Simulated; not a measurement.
## Single-point calculation, with input and output: C$_{3}$H$_{6}$S

The run: single-point calculation of C$_{3}$H$_{6}$S, multiplicity 7. Method and program: UKS PBEsol-d3bjatm/def2-TZVPP.

Some settings of this run were made unusual or wrong on purpose. The geometry comes from this level: PBE0-D4/def2-TZVP.

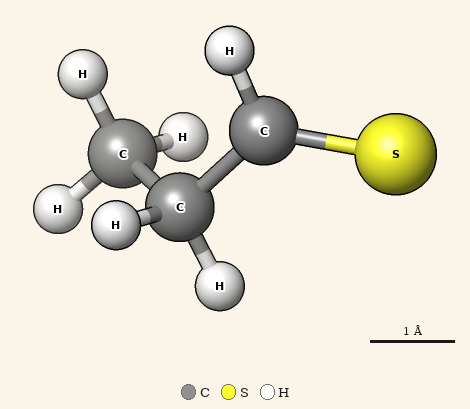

Figure 1. The structure (ball-and-stick view, seen at a tilt).

What the run reported

| quantity | value |
| --- | --- |
| outcome | converged |
| total energy | −13986.3744 eV |
| mean-field energy | −13986.2991 eV |
| dispersion energy | −0.0753 eV |
| ⟨S²⟩ | 12.003 |
| SCF solution under orbital rotations | stable |
| hardware | 2 threads of AMD EPYC, 23 GiB of memory available, shared host |
| wall time | 16 s (CPU time 29 s) |
| peak memory | 0.47 GiB |

Diagnosis

The input was spoiled on purpose: spin. The program still converged; that alone doesn't make its numbers results for the intended system.

Input
```yaml
crystal:
  periodic: [false, false, false]
  atoms:
    - {symbol: C, position_ang: [-0.549076, 1.039380, 0.049973]}
    - {symbol: C, position_ang: [-0.206982, -0.406261, 0.405787]}
    - {symbol: C, position_ang: [0.943716, -0.905134, -0.391897]}
    - {symbol: S, position_ang: [0.935463, -2.157033, -1.401348]}
    - {symbol: H, position_ang: [-0.868198, 1.115947, -0.991260]}
    - {symbol: H, position_ang: [-1.359151, 1.406003, 0.682699]}
    - {symbol: H, position_ang: [0.311196, 1.698597, 0.189039]}
    - {symbol: H, position_ang: [-1.066392, -1.062758, 0.260307]}
    - {symbol: H, position_ang: [0.077499, -0.453067, 1.465774]}
    - {symbol: H, position_ang: [1.864926, -0.326875, -0.266174]}
basis:
  gaussian: {orbitals: def2-TZVPP}
magnetization: {spin_polarized: true, initial_magnetization: 6}
hamiltonian: {xc: {name: PBEsol}, dispersion: d3bjatm}
```

Command:
```bash
dft run in.yaml --threads 2 --pin off --events-out ev --progress --plain --max-ram 4352MiB
```

The program's output
```
Functional definition: PBEsol
  name "PBEsol"
  cite "Perdew et al., Phys. Rev. Lett. 100, 136406 (2008) doi:10.1103/PhysRevLett.100.136406"
  cite "Perdew, Burke & Ernzerhof, Phys. Rev. Lett. 77, 3865 (1996) doi:10.1103/PhysRevLett.77.3865"
  parent pbesol
  exchange = pbesol_x
  correlation = pbesol_c
1178 factors; their error is unknown
mean field evaluation 1: about -13951.1496 eV, gradient 7.7e1 eV
mean field evaluation 2: about -13352.2626 eV, gradient 2.8e2 eV
mean field evaluation 4: about -13980.7477 eV, gradient 2.7e1 eV
mean field evaluation 8: about -13986.2995 eV, gradient 1.9e0 eV
mean field evaluation 16: about -13986.2990 eV, gradient 4.2e-2 eV
mean field evaluation 32: about -13986.2990 eV, gradient 8.7e-5 eV
mean field evaluation 64: about -13985.8373 eV, gradient 4.4e0 eV
mean field evaluation 96: about -13985.9014 eV, gradient 1.1e0 eV
mean field -13986.29903833 eV, -513.9870094045 hartree, gradient 2.5e-5 eV, S^2 12.003051; 10 other end points of the search recorded, 0 dependent functions left out
reference -13986.29908673 eV, -513.9870111832 hartree; 23, 17 occupied and 196, 202 virtual orbitals, 1178 factors
Total energy: -13986.37440332 eV, -513.9897790168 hartree
```
